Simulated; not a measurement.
**ZnIn2S4 (Fd-3m): band gap by G0W0 on LDA**

How far does one-shot GW move the LDA gap of ZnIn2S4 (Fd-3m)?

Program: an electronic-structure code. Level of theory: LDA, then G0W0 on it, plane waves, PAW. Results are calculated unless marked as measured.

**1. Starting point**

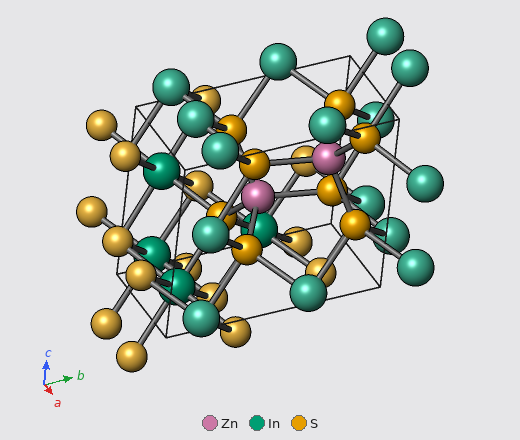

The cell as given, slightly off an axis (zinc pink, indium teal, sulfur orange). Some periodic images of atoms are drawn too.

Geometry: measured cell, ions relaxed with LDA. The runs that relaxed it are not among those shown. The default PAW set here is soft_2. Its files were made with PBE.

**2. Bands along the symmetry lines**

Levels along a band path, at the cheap level, show where the edges lie and whether the meshes to come will hold them.

This step: DFT, LDA, plane waves, PAW.

File input.yaml:

```yaml
crystal:
  lattice:
    - [0.0, 5.295, 5.295]
    - [5.295, 0.0, 5.295]
    - [5.295, 5.295, 0.0]
  atoms:
    - { symbol: Zn, position: [0.5, 0.5, 0.5] }
    - { symbol: Zn, position: [0.75, 0.75, 0.75] }
    - { symbol: In, position: [0.125, 0.125, 0.125] }
    - { symbol: In, position: [0.625, 0.125, 0.125] }
    - { symbol: In, position: [0.125, 0.125, 0.625] }
    - { symbol: In, position: [0.125, 0.625, 0.125] }
    - { symbol: S, position: [0.3710358026, 0.3710358026, 0.3710358026] }
    - { symbol: S, position: [0.3631074077, 0.8789641974, 0.8789641974] }
    - { symbol: S, position: [0.3710358026, 0.3710358026, 0.8868925923] }
    - { symbol: S, position: [0.8789641974, 0.3631074077, 0.8789641974] }
    - { symbol: S, position: [0.8868925923, 0.3710358026, 0.3710358026] }
    - { symbol: S, position: [0.8789641974, 0.8789641974, 0.8789641974] }
    - { symbol: S, position: [0.3710358026, 0.8868925923, 0.3710358026] }
    - { symbol: S, position: [0.8789641974, 0.8789641974, 0.3631074077] }
kpoints:
  mp_grid: { grid: [4, 4, 4] }
  band_path:
    path:
      - [[0.0, 0.0, 0.0], [0.5, 0.0, 0.5], [0.625, 0.25, 0.625]]
      - [[0.375, 0.375, 0.75], [0.0, 0.0, 0.0], [0.5, 0.5, 0.5], [0.5, 0.25, 0.75], [0.5, 0.0, 0.5]]
    npoints: 10
hamiltonian:
  xc: lda
scf:
  occupations: { method: fermi_dirac, width: 0.02 }
  n_extra_bands: 8
output:
  eigenvalues: true
  write_density: true
  write_potential: true
  elf: true
  volumetric_format: npy
```

Command:

```
$ dft run input.yaml --threads 3 --pin off --max-ram 92160MiB --backend cuda --events-out ev --progress --plain --runs-dir out --devices 1 --max-vram 13GiB
```

Numbers of over 12 decimals in the logs are rounded to 6 here.

Output:

```text
scf.n_extra_bands = 8 over 62 filled bands (N_el = 124.0): the run solves 70 bands
GPUs: using 1 of 1 available (devices: 1).
Engine: dft, x86_64-unknown-linux-gnu
Pseudopotentials: kind: paw
Pseudopotential: Zn, paw, valence charge 12, recommended cutoff 420 eV (normal), Zn.paw
Pseudopotential: In, paw, valence charge 13, recommended cutoff 420 eV (normal), In.paw
Pseudopotential: S, paw, valence charge 6, recommended cutoff 420 eV (normal), S.paw
Functional definition: SPW92
  exchange = slater_x
  correlation = pw_c
device memory: the entry about to start is reckoned to put 5.9 GiB on a device that reports 53.7 GiB free (of which the cap on the GPU budget leaves the run 13.0 GiB)
GPU FFT provider: cuFFT
GPU libraries: cuBLAS 13.8.2, cuFFT 12.4.0, cuSOLVER 12.3.4
Crystal: 14 atoms, lattice volume = 296.912 Å³
Basis set: ecut = 420 eV, 5817 PW (Γ)
Bands: 70, of which v1, the nominal top of the filled ones, is band 62 counted from 1 (61 counted from 0)
Symmetry: 48 space group operations
Space group: Fd-3m (ITA 227), of the structure as read, at distance tolerance 6.7e-5 Å
k-points: 8 of 64
Non-local potential: Zn, projectors of the file, l = 0: 2, l = 1: 2, l = 2: 3, l = 3: 1
Non-local potential: In, projectors of the file, l = 0: 2, l = 1: 2, l = 2: 2, l = 3: 2
Non-local potential: S, projectors of the file, l = 0: 2, l = 1: 2, l = 2: 2
PAW form: soft (Blöchl's): semilocal exchange-correlation on the pseudo side does not see the compensation charge
PAW frozen core: Zn, regenerated for the run's functional, and the local potential with it (the file was generated under x = pbe(κ = 0.804, μ = 0.219515), c = pbe(β = 0.066725))
PAW frozen core: In, regenerated for the run's functional, and the local potential with it (the file was generated under x = pbe(κ = 0.804, μ = 0.219515), c = pbe(β = 0.066725))
PAW frozen core: S, regenerated for the run's functional, and the local potential with it (the file was generated under x = pbe(κ = 0.804, μ = 0.219515), c = pbe(β = 0.066725))
PAW one-centre angular grid: Zn, 590 points (default); XC on 64 Gauss nodes
PAW one-centre angular grid: In, 590 points (default); XC on 64 Gauss nodes
PAW one-centre angular grid: S, 110 points (default); XC on 64 Gauss nodes
Initial density: superposition of atomic densities (neutral atoms: chi_scale 0, normalization atom), corrected by the library's trained network
Initial wavefunctions: pseudopotential atomic-orbital guess
GPU buffer pool allocated for 157464 grid points (all kernels)
GPU transforms: local potential and band sums: pruned to the plane-wave sphere, on 50×54×54
Functional: x = slater, c = lda
SCF iter   1: F=—  HF=-35286.513604 eV  |F-HF|=—  |Δ(HF+E_count)|=         —  Δρ=8.23e-3  dr2=1.73e-1  ethr=1.77e-3  ⟨swp⟩=8.5  Hψ=2370  notcnv=0
preconditioner: auto → Resta (q_TF=auto, 2.359 Å⁻¹)  ε∞=5.4  [insulator: Δε(μ)=1.035 eV  Ē_g=11.489 eV  σ=0.020 eV  W_gap=1.00  n_scr=58 (ndim 8)  ℏωp=24.0 eV  f_vac=0.023  D(μ)=0.00/eV (n_scr^D=0)  ε∞_Penn≈5.4]
SCF iter   2: F=—  HF=-35286.467539 eV  |F-HF|=—  |Δ(HF+E_count)|=   4.61e-2  Δρ=3.78e-3  dr2=3.73e-2  ethr=1.40e-4  ⟨swp⟩=3.0  Hψ=1184  notcnv=0  defer=21
SCF iter   3: F=—  HF=-35286.456989 eV  |F-HF|=—  |Δ(HF+E_count)|=   1.05e-2  Δρ=1.29e-3  dr2=2.77e-3  ethr=3.01e-5  ⟨swp⟩=3.4  Hψ=1072  notcnv=0  defer=26
SCF iter   4: F=—  HF=-35286.456019 eV  |F-HF|=—  |Δ(HF+E_count)|=   9.70e-4  Δρ=4.71e-4  dr2=4.85e-4  ethr=2.23e-6  ⟨swp⟩=2.0  Hψ=840  notcnv=0  defer=26
SCF iter   5: F=—  HF=-35286.455581 eV  |F-HF|=—  |Δ(HF+E_count)|=   4.38e-4  Δρ=1.33e-4  dr2=5.61e-5  ethr=3.91e-7  ⟨swp⟩=2.0  Hψ=763  notcnv=0  defer=26
SCF iter   6: F=—  HF=-35286.455821 eV  |F-HF|=—  |Δ(HF+E_count)|=   2.40e-4  Δρ=2.96e-5  dr2=2.84e-6  ethr=4.52e-8  ⟨swp⟩=2.0  Hψ=752  notcnv=0  defer=26
SCF iter   7: F=—  HF=-35286.455822 eV  |F-HF|=—  |Δ(HF+E_count)|=   8.12e-7  Δρ=5.07e-6  dr2=1.21e-7  ethr=2.29e-9  ⟨swp⟩=2.0  Hψ=802  notcnv=0  defer=26
SCF iter   8: F=-35286.455822 eV  HF=-35286.455822 eV  |F-HF|=3.51e-9  |Δ(HF+E_count)|=   3.17e-8  Δρ=1.63e-6  dr2=1.21e-8  ethr=8.06e-11  ⟨swp⟩=7.8  Hψ=1608  notcnv=0
SCF 1 converged in 8 iterations: F = -35286.455822 eV  dr2 = 1.21e-8
  greatest PAW one-centre occupation: 0.987 electrons in one spin orbital (limit 2), on the In atom at site 3 (counted from 0), in its partial waves of l = 2
device memory: the entry about to start is reckoned to put 4.5 GiB on a device that reports 58.0 GiB free (of which the cap on the GPU budget leaves the run 13.0 GiB)
NSCF: frozen V_eff on 62 k-points
SCF converged after 8 iterations
Free energy (F): -35286.455822 eV
Harris-Foulkes:  -35286.455822 eV  (|F-HF|=3.51e-9)
Internal energy: -35286.455822 eV  (E = F + TS)
E sigma→0 (E₀):  -35286.455822 eV
Fermi energy:    7.041037 eV
--- Per-component energies (eV) ---
  E_band       = -172.240425
  E_kinetic    = 2100.255819
  E_local      = -9929.913842  (includes V_loc(G=0)·N_el)
  E_nonlocal   = 2959.161958
  E_hartree    = 3991.818758
  E_xc         = -1891.008302
  E_vxc        = -1208.995518  (∫ρ·V_xc dr)
  E_paw        = -24139.640572  (= ΣΔE_a)
  E_vpaw       = -2076.393102  (= ΣTr[D̂ρ^β])
  E_aug_tail   = -0.000598  (compensation charges beyond the density's cutoff)
  E_ewald      = -8382.607051
  E_core_change = 5.478008  (= ΣΔE_core)
  E_smearing   = -0.000000  (= −TS)
  E_closure    = -0.000000  (closes the sum)
  Σ components = -35286.455822   (vs F -35286.455822, Δ=0.00e0)
--- Band table (eV; the first three rows and the last of 8) ---
  k-point 0: bands = [... 58 lower, 6.3387, 6.3511, 6.3511, 6.3511, 7.5690, 7.9866, 7.9866, 7.9866, ... 4 higher]
  k-point 1: bands = [... 58 lower, 6.0283, 6.1598, 6.3954, 6.3954, 8.3457, 8.5489, 8.5489, 8.8079, ... 4 higher]
  k-point 2: bands = [... 58 lower, 5.9792, 5.9792, 6.4213, 6.4213, 8.8346, 9.2396, 9.2396, 9.5654, ... 4 higher]
  k-point 7: bands = [... 58 lower, 5.6012, 5.6012, 6.1788, 6.1788, 9.7391, 9.7391, 9.9122, 9.9122, ... 4 higher]
```

Elapsed: 8.3 s, on 1 × NVIDIA H100 80GB HBM3 (shared by 6 runs) with 3 threads of AMD EPYC 7R13 (Zen 3), shared host; peak memory 1 GiB.

This step gave:

- filled bands: 62
- gap: 1.109 eV
- valence top at: k = (0.300, 0.300, 0.600)
- conduction bottom at: Γ
- least direct gap: 1.218 eV

The gap is indirect, with the least direct gap 0.11 eV higher.

Electronic bands along the path, in eV, zero at the top of the highest nominally filled band:

| point | band 59 | band 60 | band 61 | band 62 | band 63 | band 64 | band 65 | band 66 |
| --- | --- | --- | --- | --- | --- | --- | --- | --- |
| Γ | -0.12 | -0.11 | -0.11 | -0.11 | 1.11 | 1.53 | 1.53 | 1.53 |
| X | -0.56 | -0.56 | -0.15 | -0.15 | 3.13 | 3.13 | 3.46 | 3.46 |
| U | -0.97 | -0.75 | -0.42 | -0.04 | 3.08 | 3.20 | 3.39 | 3.51 |
| jump to K | -0.97 | -0.75 | -0.42 | -0.04 | 3.08 | 3.20 | 3.39 | 3.51 |
| Γ | -0.12 | -0.11 | -0.11 | -0.11 | 1.11 | 1.53 | 1.53 | 1.53 |
| L | -0.48 | -0.48 | -0.04 | -0.04 | 2.37 | 2.78 | 2.78 | 3.11 |
| W | -0.86 | -0.86 | -0.28 | -0.28 | 3.28 | 3.28 | 3.45 | 3.45 |
| X | -0.56 | -0.56 | -0.15 | -0.15 | 3.13 | 3.13 | 3.46 | 3.46 |

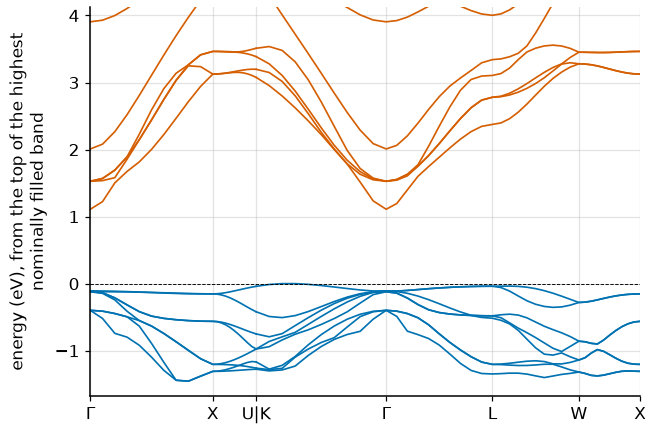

Electronic bands along the path; lines of filled and empty bands in two colours.

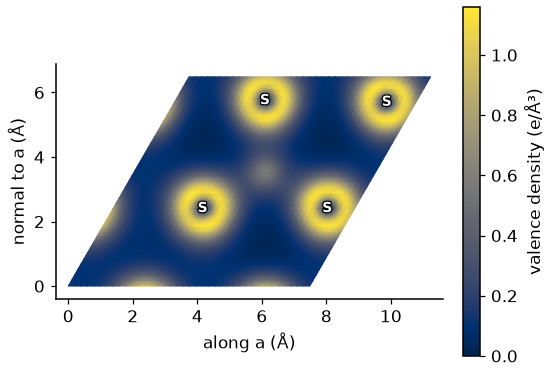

Valence density in the ac plane at fractional y = 0.363, with atoms of S within 0.2 Å of it. It is the smooth field of the valence electrons, not physical close to the nuclei.

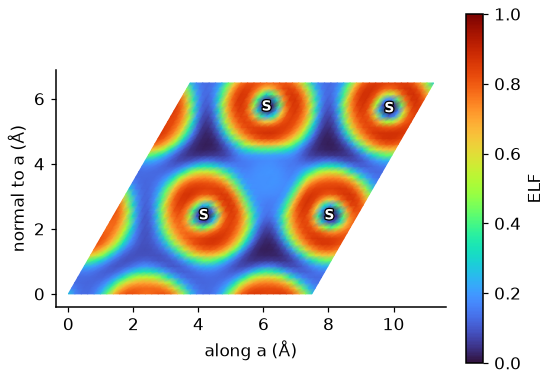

ELF in the ac plane at fractional y = 0.363, with atoms of S within 0.2 Å of it. It is the smooth field of the valence electrons, not physical close to the nuclei.

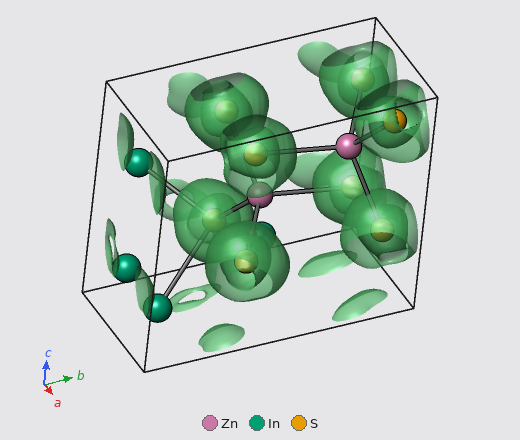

Surface of ELF = 0.81. Bonds to atoms that aren't drawn are left out.

**3. G0W0 on the 2×2×2 mesh**

Now the one-shot GW correction: screening in the RPA, then the self-energy of the levels asked for.

This step: G0W0 on LDA, plane waves, PAW.

input.yaml, the sections that differ from step 2:

```yaml
kpoints:
  mp_grid: { grid: [2, 2, 2] }
scf:
  occupations: { method: fixed }
gw:
  n_empty_bands: 999
  ecut_chi: 130.0
  qp_bands: [v4, c4]
  qp_kpoints: band_edges
  screening: { model: contour_deformation }
# crystal, hamiltonian: as in step 2
# output: removed
```

Output:

```text
GPUs: using 1 of 1 available (devices: 1).
[...]
GPU FFT provider: cuFFT
GPU libraries: cuBLAS 13.8.2, cuFFT 12.4.0, cuSOLVER 12.3.4
Crystal: 14 atoms, lattice volume = 296.912 Å³
Basis set: ecut = 420 eV, 5817 PW (Γ)
Bands: 76, of which v1, the nominal top of the filled ones, is band 62 counted from 1 (61 counted from 0)
Symmetry: 48 space group operations
[...]
k-points: 3 of 8
[...]
GPU buffer pool allocated for 157464 grid points (all kernels)
[...]
SCF iter   1: F=—  HF=-35285.963482 eV  |F-HF|=—  |Δ(HF+E_count)|=         —  Δρ=7.25e-3  dr2=1.11e-1  ethr=1.77e-3  ⟨swp⟩=4.7  Hψ=743  notcnv=0  defer=31
[...]
SCF iter   8: F=-35285.924213 eV  HF=-35285.924213 eV  |F-HF|=6.40e-10  |Δ(HF+E_count)|=   2.97e-8  Δρ=1.19e-6  dr2=6.97e-9  ethr=8.06e-11  ⟨swp⟩=10.3  Hψ=836  notcnv=0
SCF 1 converged in 8 iterations: F = -35285.924213 eV  dr2 = 6.97e-9
[...]
NSCF: frozen V_eff on 3 k-points
the band table was solved once the SCF had ended and its energy, with any forces and stress, was formed, with the checks that follow a solve (857 applications of the Hamiltonian). They found nothing against the state; the energy, forces and stress were not computed again (output.eigenvalues in the input reference)
[...]
G₀W₀ screening: q 1/3
[... further progress lines ...]
[...]
SCF converged after 8 iterations
Free energy (F): -35285.924213 eV
[...]
Internal energy: -35285.924213 eV  (E = F + TS)
E sigma→0 (E₀):  -35285.924213 eV
Fermi energy:    6.455378 eV
[...]
--- Band table (eV) ---
  k-point 0: bands = [... 58 lower, 6.3725, 6.3858, 6.3858, 6.3858, 7.5790, 7.9954, 7.9954, 7.9954, ... 10 higher]
  k-point 1: bands = [... 58 lower, 6.0115, 6.0115, 6.4554, 6.4554, 8.8436, 9.2544, 9.2544, 9.5717, ... 10 higher]
  k-point 2: bands = [... 58 lower, 5.9285, 5.9285, 6.3404, 6.3404, 9.6015, 9.6015, 9.9439, 9.9439, ... 10 higher]
--- G₀W₀: contour deformation, 7 samples at zero and on the imaginary axis and 1 off it, 8 q-points, 999 empty bands' worth ---
  eigenvalues of the whole cell's RPA ε∞ on this k-mesh (on a slab, of 1 + 4πα/V) = 13.0454, 13.0454, 13.0454; static W/v taken at q = 0 is 0.076655
  bands read: the sum over 1061 bands ends inside a degenerate multiplet in 1 slot, whose members it reads at an even weight; the widest, k=2: bands 1061 to 1062 (counted from 1) at 1/2 each
  gw.qp_kpoints: band_edges: 3 of 3 stored k-points solved, in 1 pass; an edge of the gap read off the rows below is read off those points alone
    ik  band        ε_KS         Σx   Σc(E_QP)       V_xc       Z   E_QP_lin       E_QP  E_QP is
     0    59      6.3725   -19.5638     2.2814   -16.8360  0.7322     5.9203     5.9262  root
     0    60      6.3858   -18.9178     2.2262   -16.2531  0.7315     5.9417     5.9474  root
     0    61      6.3858   -18.9178     2.2262   -16.2531  0.7315     5.9417     5.9474  root
     0    62      6.3858   -18.9178     2.2262   -16.2531  0.7315     5.9417     5.9474  root
     0    63      7.5790   -11.1018    -4.1938   -15.8650  0.7723     8.1565     8.1484  root
     0    64      7.9954    -9.8867    -3.7104   -13.9809  0.7718     8.3824     8.3792  root
     0    65      7.9954    -9.8867    -3.7104   -13.9809  0.7718     8.3824     8.3792  root
     0    66      7.9954    -9.8867    -3.7104   -13.9809  0.7718     8.3824     8.3792  root
     1    59      6.0115   -19.2962     2.3412   -16.5054  0.7330     5.5559     5.5620  root
     1    60      6.0115   -19.2962     2.3412   -16.5054  0.7330     5.5559     5.5620  root
     1    61      6.4554   -19.5633     2.2353   -16.8908  0.7338     6.0127     6.0182  root
     1    62      6.4554   -19.5633     2.2353   -16.8908  0.7338     6.0127     6.0182  root
     1    63      8.8436   -10.1011    -4.1897   -14.8123  0.7651     9.3722     9.3650  root
     1    64      9.2544   -10.3313    -4.1838   -15.0136  0.7618     9.7596     9.7529  root
     1    65      9.2544   -10.3313    -4.1838   -15.0136  0.7618     9.7596     9.7529  root
     1    66      9.5717    -8.7116    -4.4093   -13.6367  0.7703    10.0950    10.0874  root
     2    59      5.9285   -19.4190     2.3178   -16.6477  0.7337     5.4685     5.4749  root
     2    60      5.9285   -19.4190     2.3178   -16.6477  0.7337     5.4685     5.4749  root
     2    61      6.3404   -19.1820     2.2538   -16.4854  0.7318     5.8917     5.8976  root
     2    62      6.3404   -19.1820     2.2538   -16.4854  0.7318     5.8917     5.8976  root
     2    63      9.6015   -10.9593    -4.2517   -15.7304  0.7579    10.1286    10.1209  root
     2    64      9.6015   -10.9593    -4.2517   -15.7304  0.7579    10.1286    10.1209  root
     2    65      9.9439   -10.9879    -4.3167   -15.8316  0.7515    10.4789    10.4708  root
     2    66      9.9439   -10.9879    -4.3167   -15.8316  0.7515    10.4789    10.4708  root
```

Run time: 17 s. Hardware: 1 × NVIDIA H100 80GB HBM3 (shared by 6 runs) with 3 threads; peak memory 2.2 GiB.

Numbers from this step:

```
bands summed                                 : 1061
RPA ε∞ on this mesh (eigenvalues)            : 13.05, 13.05, 13.05
plane waves in the screening matrix          : 965
q-points in the mesh                         : 8
G0W0 gap on the mesh                         : 2.130 eV
k of the valence top                         : 0, 0, -0.5
k of the conduction bottom                   : 0, 0, 0
starting gap on the mesh                     : 1.124 eV
Z at the valence top                         : 0.7338
Z at the conduction bottom                   : 0.7723
least direct G0W0 gap on the computed points : 2.201 eV
```

The gap on the mesh goes from 1.12 eV to 2.13 eV, a correction of +1.01 eV. Between the two edge states, bare exchange in place of the xc potential would open the gap by 7.44 eV, and correlation takes back 6.43 eV.

Limits: finite bands, cutoff and mesh; no spin-orbit coupling; coarse k mesh. v1 is the top filled band, c1 the lowest empty one. The levels before and after the correction (eV, zero at the valence-band top of each column):

|  | conduction bottom | valence top |
| --- | --- | --- |
| Kohn-Sham | 1.12 | 0.00 |
| G0W0 | 2.13 | 0.00 |

|  | level | occupation | energy (eV) |
| --- | --- | --- | --- |
| Kohn-Sham | Γ v3-v1 | 2 | -0.070 |
| Kohn-Sham | Γ c1 | 0 | 1.124 |
| Kohn-Sham | Γ c2-c3 | 0 | 1.540 |
| Kohn-Sham | (0 0 -0.5) v3 | 2 | -0.444 |
| Kohn-Sham | (0 0 -0.5) v2-v1 | 2 | 0.000 |
| Kohn-Sham | (0 0 -0.5) c1 | 0 | 2.388 |
| Kohn-Sham | (0 0 -0.5) c2-c3 | 0 | 2.799 |
| G0W0 | Γ v3-v1 | 2 | -0.071 |
| G0W0 | Γ c1 | 0 | 2.130 |
| G0W0 | Γ c2-c3 | 0 | 2.361 |
| G0W0 | (0 0 -0.5) v3 | 2 | -0.456 |
| G0W0 | (0 0 -0.5) v2-v1 | 2 | 0.000 |
| G0W0 | (0 0 -0.5) c1 | 0 | 3.347 |
| G0W0 | (0 0 -0.5) c2-c3 | 0 | 3.735 |

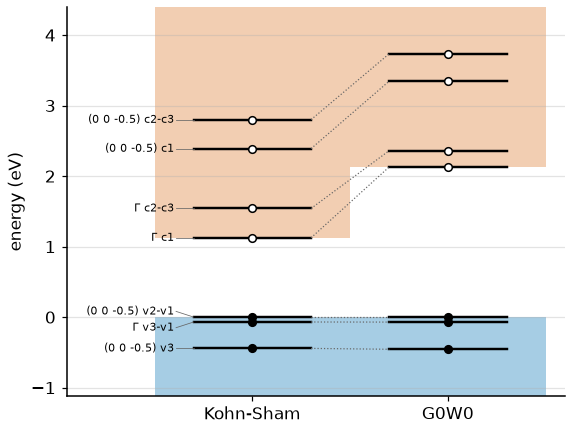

Levels before and after the correction. Shaded: valence and conduction bands. Filled marks are occupied levels, open marks empty ones.

How the two edges are built up, in eV (the quasiparticle level is the starting level plus Σx plus Σc less Vxc):

| run | edge | start | Σx | Σc | Vxc | Z | QP |
| --- | --- | --- | --- | --- | --- | --- | --- |
| G0W0 | valence top | 6.46 | -19.56 | 2.24 | -16.89 | 0.73 | 6.02 |
| G0W0 | conduction bottom | 7.58 | -11.10 | -4.19 | -15.87 | 0.77 | 8.15 |

The mesh misses an edge: the LDA gap is 1.12 eV on it and 1.11 eV over path and its own mesh together. Taking the shift of +1.01 eV as rigid gives 2.12 eV for the zone.

(Part 1 of 2 ends here.)

[Paths, hosts, dates, memory and timing lines, banners, echoed tables and standing remarks are left out of the program output.]

[Logs are printed without paths, hosts, clocks, repeated set-up lines and the standing remarks that a program may print on its own settings, such as how far it seeks lower states.]

[Runs of the session that timed out or met a known fault of the program may be left out.]

[Cells called generated may have been cut or substituted from an entry of the Crystallography Open Database or the Materials Project.]

[Hosts, paths, dates, database ids (printed as entryN), source tags and the programs' standing remarks are cut or masked in the printed files.]
